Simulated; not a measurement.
# Sm3BRh: one candidate of a structure search, part 2 of 2

Where does this trial cell of Sm3BRh go when cell and atoms are let free?

DFT PBE, scalar-relativistic, plane waves, PAW; 4f electrons in the core of a trivalent norm-conserving potential.

**4. Spin check on a coarse mesh**

The input, input.yaml:

```yaml
crystal:
  lattice:
    - [5.3032210763, 0.0, 0.0]
    - [0.0, 5.3032210763, 0.0]
    - [0.0, 0.0, 5.3032210763]
  atoms:
    - { symbol: Sm, position: [0.5, 0.0, 0.0] }
    - { symbol: Sm, position: [0.0, 0.5, 0.0] }
    - { symbol: Sm, position: [0.0, 0.0, 0.5] }
    - { symbol: B, position: [0.5, 0.5, 0.5] }
    - { symbol: Rh, position: [0.0, 0.0, 0.0], spin: 1.0 }
basis:
  ecutwfc: 690
kpoints:
  mp_grid: { grid: [4, 4, 4] }
hamiltonian:
  xc: pbe
  pseudopotentials:
    kind: paw
    paw: { Sm: "pseudopotentials/pbe/nc/lanthanide_3plus/Sm.nc.paw" }
scf:
  occupations: { method: gaussian, width: 0.1 }
  lower_state_search: "off"
output:
  forces: true
  stress: true
  eigenvalues: true
  populations: true
magnetization:
  spin_polarized: true
```

The run is started by

```bash
$ dft run input.yaml --threads 1 --pin off --max-ram 2560MiB --backend cpu --events-out ev --progress --plain --runs-dir out
```

Standard output (excerpt; [...] marks lines left out):

```text
[...]
SCF converged after 16 iterations
Magnetization: 0.0000 μB (26.5000 up, 26.5000 down)
Absolute magnetization: 0.0000 μB (∫|ρ↑−ρ↓|, with the PAW one-centre terms)
Spin contamination: 0.0000 ħ² per cell (⟨S²⟩ above its minimum at these occupations)
Per-site moments (μB) at R_I (Å): [(2.5842061822640505e-7, 1.0937893469868751), (2.5842061808371997e-7, 1.0937893469868751), (2.584206181599249e-7, 1.0937893469868751), (1.4734635526339304e-5, 1.54685172888805), (1.5581283946454718e-6, 1.0937893469868751)]
Free energy (F): -9826.453244 eV
[...]
E sigma→0 (E₀):  -9826.434553 eV
Entropy (-TS):   -0.037382 eV (-7.476 meV/atom)
Fermi energy:    9.169283 eV
[...]
--- Forces (eV/Å), atoms counted from 1 ---
  atom   1  Sm     0.00000000    -0.00000000    -0.00000000
  atom   2  Sm     0.00000000    -0.00000000    -0.00000000
  atom   3  Sm     0.00000000     0.00000000     0.00000000
  atom   4  B      0.00000000     0.00000000     0.00000000
  atom   5  Rh    -0.00000000     0.00000000     0.00000000
[...]
--- Stress (GPa, compression-positive) ---
        0.192835       0.000000       0.000000
        0.000000       0.192835       0.000000
        0.000000      -0.000000       0.192835
  P = ⅓ Tr σ = 0.1928 GPa (1.928 kbar)
--- Band table (eV; the first three rows and the last of 20) ---
[...]
--- Löwdin populations: 5 sites ---
  site symbol       q [e]    m [muB]
     0     Sm     10.7021    -0.0000
     1     Sm     10.7021    -0.0000
     2     Sm     10.7021    -0.0000
     3      B      3.7139     0.0000
     4     Rh     17.0297     0.0000
  spilling = 0.002835 (of n_electrons = 53.000000)
```

Run time: 17 s. Hardware: 1 thread of Arm Neoverse V2, shared host; peak memory 0.58 GiB.

Per atom:

| atom | Löwdin electrons |
| --- | --- |
| Sm1 | 10.70 |
| Sm2 | 10.70 |
| Sm3 | 10.70 |
| B4 | 3.71 |
| Rh5 | 17.03 |

The Löwdin counts miss 0.15 of the 53 electrons, which the atomic orbitals do not span, so they are no charges.

The same cell is solved with trial moments on Rh. The largest site moment that stays is 0.00 μB and the cell's total 0.00 μB. The workflow keeps spin only above 0.25 μB on a site, so the next run goes without spin.

**5. Full relaxation**

The end of the coarse run is made exact in the group found at a tolerance of 0.06 Å and reduced to its primitive cell.

The input, input.yaml:

```yaml
crystal:
  lattice:
    - [5.3032210763, 0.0, 0.0]
    - [0.0, 5.3032210763, 0.0]
    - [0.0, 0.0, 5.3032210763]
  atoms:
    - { symbol: Sm, position: [0.5, 0.0, 0.0] }
    - { symbol: Sm, position: [0.0, 0.5, 0.0] }
    - { symbol: Sm, position: [0.0, 0.0, 0.5] }
    - { symbol: B, position: [0.5, 0.5, 0.5] }
    - { symbol: Rh, position: [0.0, 0.0, 0.0] }
basis:
  ecutwfc: 690
kpoints:
  mp_grid: { grid: [8, 8, 8] }
hamiltonian:
  xc: pbe
  pseudopotentials:
    kind: paw
    paw: { Sm: "pseudopotentials/pbe/nc/lanthanide_3plus/Sm.nc.paw" }
scf:
  occupations: { method: gaussian, width: 0.1 }
output:
  forces: true
  stress: true
  eigenvalues: true
  write_density: true
  write_potential: true
  elf: true
  volumetric_format: npy
relax:
  adjacent_minimum: "off"
  f_tol: 0.01
  max_steps: 80
  cell: { stress_tol: 0.05 }
```

The run is started by

```bash
$ dft run input.yaml --threads 1 --pin off --max-ram 2560MiB --backend cpu --events-out ev --progress --plain --runs-dir out
```

Standard output (excerpt; [...] marks lines left out):

```text
Warning: RAYON_NUM_THREADS=1 ignored (pool sized by the plan → 1); use --threads N
Sm: read from a norm-conserving record beside PAW files; such a site has no one-centre terms, and under a hybrid no exact exchange with its core (scaled_semilocal), whatever hamiltonian.pseudopotentials.frozen_core_exchange says
[...]
[... 5 set-up lines as earlier in the session ...]
[...]
Crystal: 5 atoms, lattice volume = 149.149 Å³
Basis set: ecut = 690 eV, 6187 PW (Γ), exchange–correlation on 96×96×96 points (8 copies of the dense FFT grid, shifted against one another)
[...]
       -0.000000      -0.025747      -0.000000
       -0.000000      -0.000000      -0.025747
  P = ⅓ Tr σ = -0.0257 GPa (-0.257 kbar)
--- Band table (eV; the first three rows and the last of 35) ---
[...]
--- Relaxed structure (2 steps of the walk, 2 accepted, 1 SCFs on fresh bases) ---
  F+E_penalty+E_count = -9826.55476876 eV   max|allowed force component| = 5.193e-30 eV/Å   (the final SCF, on the basis selected at the relaxed cell)
  cell:  # Å, volume = 149.4081 Å³
    - [5.306294431170846, 1.6049416203226965e-35, -4.0123540508067405e-35]
    - [4.81482486096809e-35, 5.306294431170846, -4.012354050806741e-36]
    - [-2.407412430484045e-35, -4.012354050806741e-36, 5.306294431170846]
  atoms:
    - { symbol: Sm, position: [0.5, 1.331595086800863e-35, 1.664493858501079e-36] }
    - { symbol: Sm, position: [-2.5723995995016675e-36, 0.5, -6.052704940003921e-37] }
    - { symbol: Sm, position: [-1.4677809479509514e-35, -1.4677809479509514e-35, 0.5] }
    - { symbol: B, position: [0.5, 0.5, 0.5] }
    - { symbol: Rh, position: [3.0717477570519904e-35, -4.085575834502648e-36, -2.1184467290013727e-36] }
```

Run time: 58 s. Hardware: 1 thread of Arm Neoverse V2, shared host; peak memory 0.61 GiB.

Step by step:

| step | energy from step 1 (eV/cell) | largest force component (eV/Å) | pressure (GPa) | volume (Å³) |
| --- | --- | --- | --- | --- |
| 1 | 0.0000 | 0.0000 | 0.06 | 149.15 |
| 2 | 0.0000 | 0.0000 | -0.03 | 149.41 |
| 3 | 0.0000 | 0.0000 | -0.03 | 149.41 |

Step 1 is the start. Step 3 repeats the geometry before it on a plane-wave basis chosen anew for that cell, so its energy need not be comparable with the rows above.

|  | before | after | change |
| --- | --- | --- | --- |
| a (Å) | 5.303 | 5.306 | +0.1 % |
| b (Å) | 5.303 | 5.306 | +0.1 % |
| c (Å) | 5.303 | 5.306 | +0.1 % |
| volume (Å³/atom) | 29.83 | 29.88 | +0.2 % |
| shortest distance (Å) | 2.652 | 2.653 | +0.1 % |
| space group (0.01 Å) | Pm-3m | Pm-3m | same |

The run keeps the 48 symmetry operations of the start, so it could not have lowered the symmetry.

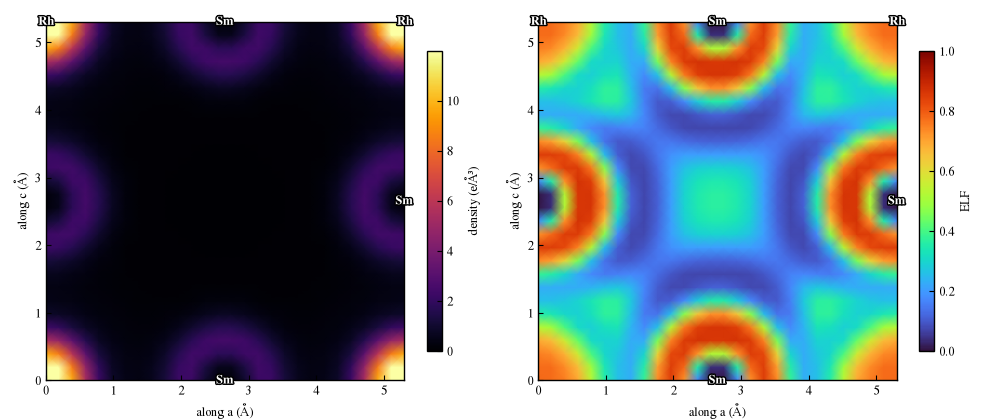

Density (left) and ELF (right) in a lattice plane of the grid's cell (edges 5.31 and 5.31 Å, at 0.000 of the third edge), which holds Sm and Rh. Only atoms in the plane are labelled; the density scale stops at 11.98 e/Å³. Both are smooth fields of the valence electrons: close to the nuclei they are not physical.

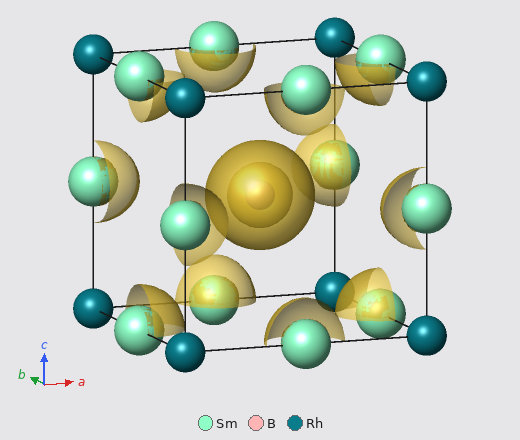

Surface of ELF = 0.76, drawn in one cell.

Maxima of ELF outside the ion cores: 0.82 in the shell around B, 0.9 Å from B.

**6. Results**

This closing draws on all 2 parts. Changes of volume or cell count from the first structure of part 1.

| quantity | value |
| --- | --- |
| symmetry at the end (tolerance 0.05 Å) | space group Pm-3m (No. 221) |
| conventional cell | a = 5.306 Å, b = 5.306 Å, c = 5.306 Å, α = 90.00°, β = 90.00°, γ = 90.00° |
| volume | 29.88 Å³/atom |
| energy over the elements | +0.59 eV/atom |
| gap on the mesh | none (metal) |

**Reading.** The space group Pm-3m (No. 221) is kept, and the volume per atom grows by 52.1 % from the first guess. With a positive formation energy it can't be a ground state. No finished test with a distortion of lower symmetry is shown, so the end may be a saddle point. Unless an input says otherwise, spin-orbit coupling is left out for Sm. The lanthanide's 4f electrons sit in the core of its potential, so it is trivalent by construction and shows no f bands or moments. Other magnetic orders were not searched.
